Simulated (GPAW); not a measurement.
# Near-edge structure at the N K edge of N on a P site in GeP3

Aim: near-edge spectra at the defect, next to it and farther off in N on a P site in GeP3.

Program: GPAW 26.7.0. Level of theory: X-ray absorption from dipole matrix elements to empty bands, plane-wave PAW PBE. Results are calculated unless marked as measured.

### Step 1. The starting structure

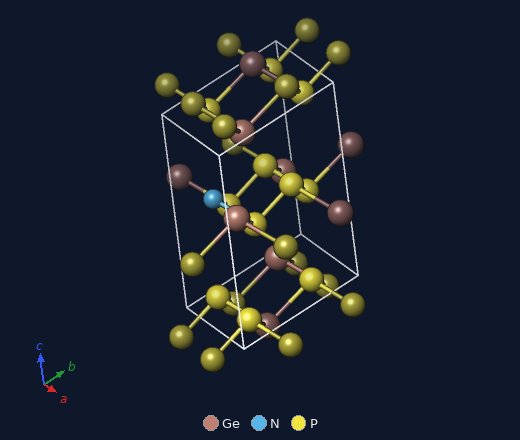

The cell as given, slightly off an axis (germanium pink, nitrogen blue, phosphorus yellow). Some periodic images of atoms are drawn too.

The cell holds 16 atoms: 4 Ge, 1 N and 11 P. Its edges and angles: a = 7.050 Å, b = 7.050 Å, c = 7.772 Å, α = 63.0°, β = 117.0°, γ = 120.0°. It derives from GeP3. N on a P site, neutral, in a 16-site supercell of GeP3.

### Step 2. Relaxation

The cell was built by hand, so its atoms are relaxed first: near-edge features follow bond lengths closely.

File relax.py:

```python
import numpy as np
from ase import Atoms
from ase.parallel import parprint, paropen
from gpaw import GPAW, PW, FermiDirac, Mixer, MixerDif, setup_paths
from ase.optimize import BFGS

atoms = Atoms('Ge4NP11',
    cell=[[-7.05, 0, 0],
     [3.525, -6.1054791, 0],
     [3.525, -2.0351597, 6.62133333]],
    scaled_positions=[[0.3655, 0.6345, 0.0965],
     [0.8655, 0.1345, 0.5965],
     [0.1345, 0.8655, 0.4035],
     [0.6345, 0.3655, 0.9035],
     [0.374, 0.171, 0.577],
     [0.874, 0.671, 0.077],
     [0.829, 0.626, 0.577],
     [0.329, 0.126, 0.077],
     [0.374, 0.626, 0.577],
     [0.874, 0.126, 0.077],
     [0.671, 0.874, 0.923],
     [0.171, 0.374, 0.423],
     [0.126, 0.329, 0.923],
     [0.626, 0.829, 0.423],
     [0.126, 0.874, 0.923],
     [0.626, 0.374, 0.423]],
    pbc=True)
atoms.calc = GPAW(legacy_gpaw=True, mode=PW(450, force_complex_dtype=True), xc='PBE', setups={},
    kpts={'size': (3, 3, 3), 'gamma': True}, occupations=FermiDirac(0.08),
    charge=0, mixer=Mixer(0.1, 5, 50), maxiter=150,
    convergence={'density': 0.0001, 'eigenstates': 1e-6}, txt='relax.txt')
steps = []
opt = BFGS(atoms, logfile='-')
opt.attach(lambda: steps.append([atoms.get_potential_energy(), float(np.linalg.norm(atoms.get_forces(), axis=1).max())]))
done = opt.run(fmax=0.06, steps=35)
out = dict(done=bool(done), steps=steps, frac=atoms.get_scaled_positions().tolist())
import json
with paropen('out.json', 'w') as f:
    json.dump(out, f)
```

The run is started by

```sh
$ OMP_NUM_THREADS=1 mpirun -n 4 gpaw python relax.py
```

Numbers of over 12 decimals in the logs are rounded to 6 here.

The log of the run:

```text
Input parameters:
  convergence: {density: 0.0001,
                eigenstates: 1e-06}
  kpts: {gamma: True,
         size: (3, 3, 3)}
  maxiter: 150
  mixer: {backend: pulay,
          beta: 0.1,
          method: separate,
          nmaxold: 5,
          weight: 50}
  mode: {ecut: 450.000000,
         force_complex_dtype: True,
         name: pw}
  occupations: {fixmagmom: False,
                name: fermi-dirac,
[...]
<dir> UserWarning: Using symmetrized grid: (40,40,40).

  warnings.warn('Using symmetrized grid: ({},{},{}).\n'.format(*N_c))
      Step     Time          Energy          fmax
BFGS:    0 00:08:01      -81.179683        2.639044
BFGS:    1 00:08:22      -81.897477        2.496561
BFGS:    2 00:08:45      -82.891049        1.472643
BFGS:    3 00:09:04      -82.988540        0.916492
[...]
BFGS:   16 00:12:03      -83.197141        0.068091
BFGS:   17 00:12:16      -83.198066        0.051843
[key lines of the parts left out:]
Converged after 8 iterations.
Dipole moment: (1.975986, -4.782984, 3.881503) |e|*Ang
Free energy:    -83.198066
Fermi level: 7.08827
```

Wall time 4.7 min (4 MPI ranks of Arm Neoverse V2, shared host); peak memory 0.27 GiB.

In 17 steps the energy fell by 2019 meV (energies extrapolated to zero smearing) and the largest force to 0.052 eV/Å. Atom 5 (N; the text counts from 1, the script from 0) is among those that moved most, by 0.46 Å.

### Step 3. Ground state of the crystal

The ground state comes first: it tells whether the system has a gap, which decides how the excited electron is treated.

File scf.py:

```python
import numpy as np
from ase import Atoms
from ase.parallel import parprint, paropen
from gpaw import GPAW, PW, FermiDirac, Mixer, MixerDif, setup_paths
from gpaw.test import gen
setup_paths.insert(0, '.')
gen('N', name='nch1s', xcname='PBE', corehole=(1, 0, 0), write_xml=True)
from gpaw.mpi import world
world.barrier()

atoms = Atoms('Ge4NP11',
    cell=[[-7.05, 0, 0],
     [3.525, -6.1054791, 0],
     [3.525, -2.0351597, 6.62133333]],
    scaled_positions=[[0.3702938, 0.6301089, 0.1104787],
     [0.868392, 0.1286594, 0.6081247],
     [0.139959, 0.885915, 0.3940029],
     [0.6388935, 0.3797861, 0.8980008],
     [0.3484492, 0.1889106, 0.5079878],
     [0.8742792, 0.6563164, 0.0922421],
     [0.8387113, 0.6204289, 0.5875572],
     [0.349359, 0.1325075, 0.0881106],
     [0.3692748, 0.6204289, 0.5875572],
     [0.8712591, 0.1325075, 0.0881106],
     [0.6586059, 0.8690693, 0.9226232],
     [0.1790331, 0.3508026, 0.4223658],
     [0.1333081, 0.3449451, 0.9216711],
     [0.6330752, 0.8397767, 0.4263738],
     [0.1330866, 0.8690693, 0.9226232],
     [0.5941354, 0.3508026, 0.4223658]],
    pbc=True)
atoms.calc = calc = GPAW(legacy_gpaw=True, mode=PW(450, force_complex_dtype=True), xc='PBE', setups={4: 'nch1s'},
    kpts={'size': (3, 3, 3), 'gamma': True}, occupations=FermiDirac(0.05),
    charge=0, mixer=Mixer(0.1, 5, 50), maxiter=150,
    convergence={'density': 0.0001, 'eigenstates': 1e-6}, txt='scf.txt')
energy = atoms.get_potential_energy() + calc.get_reference_energy()
ef = calc.get_fermi_level()
out = dict(energy=energy, fermi=ef, forces=atoms.get_forces().tolist())
parprint(f'all-electron energy {energy:.4f} eV, Fermi level {ef:.4f} eV')
ev = np.array([[calc.get_eigenvalues(k, s) for k in range(len(calc.get_ibz_k_points()))] for s in range(calc.get_number_of_spins())])
out['homo'], out['lumo'], out['counts'] = ev[ev < ef].max(), ev[ev > ef].min(), sorted(set((ev < ef).sum((0, 2)).tolist()))
out['filled'] = (ev[:, 0] < ef).sum(1).tolist()
import json
with paropen('out.json', 'w') as f:
    json.dump(out, f)
```

The run is started by

```sh
$ OMP_NUM_THREADS=1 mpirun -n 4 gpaw python scf.py
```

The log of the run:

```text
Input parameters:
  convergence: {density: 0.0001,
                eigenstates: 1e-06}
  kpts: {gamma: True,
         size: (3, 3, 3)}
  maxiter: 150
  mixer: {backend: pulay,
          beta: 0.1,
          method: separate,
          nmaxold: 5,
          weight: 50}
  mode: {ecut: 450.000000,
         force_complex_dtype: True,
         name: pw}
  occupations: {fixmagmom: False,
                name: fermi-dirac,
                width: 0.05}
  setups: {4: nch1s}
  xc: PBE

Initialize ...

[... PAW data sets ...]

Reference energy: -332204.323253  # eV

Spin-paired calculation

[... convergence settings ...]
Symmetries present (total): 1
  [... symmetry matrices ...]

27 k-points: 3 x 3 x 3 Monkhorst-Pack grid
14 k-points in the irreducible part of the Brillouin zone
       k-points in crystal coordinates                weights
   0:     0.00000000    0.00000000    0.00000000          1/27
   1:     0.00000000    0.00000000    0.33333333          2/27
   2:     0.00000000    0.33333333   -0.33333333          2/27
   3:     0.00000000    0.33333333    0.00000000          2/27
   4:     0.00000000    0.33333333    0.33333333          2/27
   5:     0.33333333   -0.33333333   -0.33333333          2/27
   6:     0.33333333   -0.33333333    0.00000000          2/27
   7:     0.33333333   -0.33333333    0.33333333          2/27
   8:     0.33333333    0.00000000   -0.33333333          2/27
   9:     0.33333333    0.00000000    0.00000000          2/27
          ...
  13:     0.33333333    0.33333333    0.33333333          2/27

Wave functions: Plane wave expansion
  Cutoff energy: 450.000 eV
  Number of coefficients (min, max): 6170, 6193
  Pulay-stress correction: 0.000000 eV/Ang^3 (de/decut=0.000000)
  Using FFTW library
  Wavefunction extrapolation:
    Improved wavefunction reuse through dual PAW basis

Occupation numbers: Fermi-Dirac:
  width: 0.0500  # eV

Eigensolver
   Davidson(niter=2)

Densities:
  Coarse grid: 35*35*40 grid
  Fine grid: 70*70*80 grid
  Total Charge: 0.000000

Density mixing:
  Method: separate
  Backend: pulay
  Linear mixing parameter: 0.1
  old densities: 5
  Width of damping distribution: 1.1
  Damping of long wavelength oscillations: 50

[... Hamiltonian set-up ...]
Number of atoms: 16
Number of atomic orbitals: 64
Number of bands in calculation: 50
Number of valence electrons: 76
Bands to converge: occupied

... initialized

Initializing position-dependent things.

Density initialized from atomic densities
Creating initial wave functions:
  50 bands from LCAO basis set

                               P
                      Ge
               Ge       P        P
                       N
                 P P     PP

           P        PP       Ge
                      Ge
             P

Atomic positions and initial magnetic moments

Positions:
   0 Ge     0.000000   -4.071959    0.731516    ( 0.0000,  0.0000,  0.0000)
   1 Ge    -3.525000   -2.023158    4.026596    ( 0.0000,  0.0000,  0.0000)
   2 Ge     3.525000   -6.210794    2.608825    ( 0.0000,  0.0000,  0.0000)
   3 Ge    -0.000000   -4.146351    5.945963    ( 0.0000,  0.0000,  0.0000)
   4 N     -0.000000   -2.187226    3.363557    ( 0.0000,  0.0000,  0.0000)
   5 P     -3.525000   -4.194853    0.610766    ( 0.0000,  0.0000,  0.0000)
   6 P     -1.654764   -4.983788    3.890412    ( 0.0000,  0.0000,  0.0000)
[...]
13 P      0.000000   -5.994978    2.823163    ( 0.0000,  0.0000,  0.0000)
  14 P      5.377456   -7.183770    6.108996    ( 0.0000,  0.0000,  0.0000)
  15 P     -1.463236   -3.001400    2.796625    ( 0.0000,  0.0000,  0.0000)

Unit cell:
           periodic     x           y           z      points  spacing
  1. axis:    yes   -7.050000    0.000000    0.000000    35     0.1667
  2. axis:    yes    3.525000   -6.105479    0.000000    35     0.1667
  3. axis:    yes    3.525000   -2.035160    6.621333    40     0.1655

  Lengths:   7.050000   7.050000   7.772358
  Angles:   63.029589 116.970411 120.000000

Effective grid spacing dv^(1/3) = 0.1798

iter:   1   -84.159066
iter:   2   -83.671786   -1.39  -0.99
iter:   3   -83.217436   -1.61  -1.05
iter:   4   -83.155509   -2.67  -1.24
iter:   5   -83.190030   -2.71  -1.41
iter:   6   -83.165055c  -2.84  -1.82
iter:   7   -83.156503c  -2.97  -2.22
iter:   8   -83.152008c  -3.62  -2.47
iter:   9   -83.150660c  -4.35  -2.56
iter:  10   -83.150437c  -4.97  -2.87
iter:  11   -83.150422c  -5.63  -2.97
iter:  12   -83.150368c  -5.73  -3.02
iter:  13   -83.150377c  -6.34c -3.21
iter:  14   -83.150377c  -6.24c -3.34
iter:  15   -83.150361c  -7.12c -3.57
iter:  16   -83.150346c  -6.57c -3.77
iter:  17   -83.150346c  -7.99c -4.30c

Converged after 17 iterations.

Dipole moment: (1.975771, -4.782526, 3.881853) |e|*Ang

Energy contributions relative to reference atoms: (reference = -332204.323253)

Kinetic:        +83.934263
Potential:      -77.784021
External:        +0.000000
XC:             -88.999993
Entropy (-ST):   -0.037724
Local:           -0.281733
SIC:             +0.000000
--------------------------
Free energy:    -83.169209
Extrapolated:   -83.150346

Showing only first 2 kpts
 Kpt  Band  Eigenvalues  Occupancy
  0    36      6.55046    1.99995
  0    37      7.08799    0.94009
  0    38      7.36780    0.00656
  0    39      7.84394    0.00000

  1    36      5.99311    2.00000
  1    37      6.36745    2.00000
  1    38      6.99080    1.72206
  1    39      8.05857    0.00000

Fermi level: 7.08199

No gap
No difference between direct/indirect transitions

Forces in eV/Ang:
  0 Ge    0.00000    0.00574   -0.02571
  1 Ge    0.00004    0.03595   -0.01100
  2 Ge    0.00046    0.00595   -0.01236
  3 Ge   -0.00015   -0.00807   -0.01572
  4 N     0.00087   -0.00254    0.00022
  5 P    -0.00008    0.00073    0.00623
  6 P    -0.00024    0.01570    0.05926
[...]
13 P     0.00003   -0.00578   -0.06187
 14 P     0.01556   -0.03458   -0.02886
 15 P     0.02021    0.02332    0.00386
Scalar-relativistic atomic PBE calculation for N (Nitrogen, Z=7)
Core hole in 1s state (1s occupation: 2.0)
300 radial gridpoints.
|------------------------------------------------|
|------------------------------------------------|
[... the atom generator's iteration count ...]

Energy contributions:
-------------------------
Kinetic:      +54.339986
XC:            -6.566540
Potential:   -102.225710
-------------------------
Total:        -54.452265

state      eigenvalue         ekin         rmax
-----------------------------------------------
1s^2.0 :   -14.137683    22.057244        0.148
2s^2.0 :    -0.682897     2.376541        1.013
2p^3.0 :    -0.260504     1.824138        0.974
-----------------------------------------------
(units: Bohr and Hartree)

Generating PAW setup
Kinetic energy of the core from tauc = 44.141722
Cutoffs:
rc(s)=1.140
rc(p)=1.000
rc(d)=1.090
rc(vbar)=1.120
rc(comp)=1.090
rc(nct)=1.140

Kinetic energy of the core states: 44.114489
Charge: 0.0
Core electrons: 2.0
Valence electrons: 5.0
Pseudo-core charge: 0.012446
Shape function alpha=8.417
Pseudo-electron charge 5.019651
state    eigenvalue         norm
--------------------------------
2s(2) :    -0.682897     1.073459
*s    :     0.317103
2p(3) :    -0.260504     0.953429
*p    :     0.739496
*d    :     0.000000
--------------------------------

Diagonalizing with gridspacing h=0.050

state   all-electron     PAW
-------------------------------
2s:      -0.682897    -0.683965
2p:      -0.260504    -0.262602
*d:                    0.047814
*f:                    0.075943
-------------------------------
all-electron energy -332287.4736 eV, Fermi level 7.0820 eV
```

Elapsed: 39 s, on 4 MPI ranks; peak memory 0.29 GiB; 2.6 min of CPU time.

The mesh shows no gap, so the system is treated as a metal and the core electron is put at the Fermi level (neutral cell).

### Step 4. Cell without a hole, the energy reference

The photon energy needs a difference of total energies, so the cell and mesh of the coming hole run are first run without a hole.

scf.py, as its differences from that of step 3:

```diff
@@ -32,3 +32,3 @@
 atoms.calc = calc = GPAW(legacy_gpaw=True, mode=PW(450, force_complex_dtype=True), xc='PBE', setups={4: 'nch1s'},
-    kpts={'size': (3, 3, 3), 'gamma': True}, occupations=FermiDirac(0.05),
+    kpts={'size': (3, 3, 3), 'gamma': True}, occupations=FermiDirac(0.1),
     charge=0, mixer=Mixer(0.1, 5, 50), maxiter=150,
```

The log of the run:

```text
Input parameters:
  convergence: {density: 0.0001,
                eigenstates: 1e-06}
  kpts: {gamma: True,
         size: (3, 3, 3)}
  maxiter: 150
  mixer: {backend: pulay,
          beta: 0.1,
          method: separate,
          nmaxold: 5,
          weight: 50}
  mode: {ecut: 450.000000,
         force_complex_dtype: True,
         name: pw}
  occupations: {fixmagmom: False,
                name: fermi-dirac,
[...]
2s(2) :    -0.682897     1.073459
*s    :     0.317103
2p(3) :    -0.260504     0.953429
*p    :     0.739496
*d    :     0.000000
--------------------------------

Diagonalizing with gridspacing h=0.050

state   all-electron     PAW
-------------------------------
2s:      -0.682897    -0.683965
2p:      -0.260504    -0.262602
*d:                    0.047814
*f:                    0.075943
-------------------------------
all-electron energy -332287.4775 eV, Fermi level 7.0907 eV
[key lines of the parts left out:]
Converged after 17 iterations.
Dipole moment: (1.975002, -4.782460, 3.881019) |e|*Ang
Free energy:    -83.223831
Fermi level: 7.09075
```

Run time: 39 s. Hardware: 4 MPI ranks; peak memory 0.3 GiB; 2.6 min of CPU time.

Reference energy: -332287.477 eV with the cores included.

(Continued in part 2 of 3.)

[Banner, clock and machine lines of the logs are left out without a mark of their own.]

[Logs are printed without paths, hosts, clocks, repeated set-up lines and the standing remarks that a program may print on its own settings, such as how far it seeks lower states.]

[Hosts, paths, dates, database ids (printed as entryN), source tags and the programs' standing remarks are cut or masked in the printed files.]

[Lists of maxima count a maximum above −3 eV only where it reaches 4 % of the highest in the window and stands out from its surroundings by 2 % of it (1.5 % where it reaches 55 %); shoulders and weaker maxima are passed over, and of the rest the first, up to two pre-edge ones and the few strongest are named.]
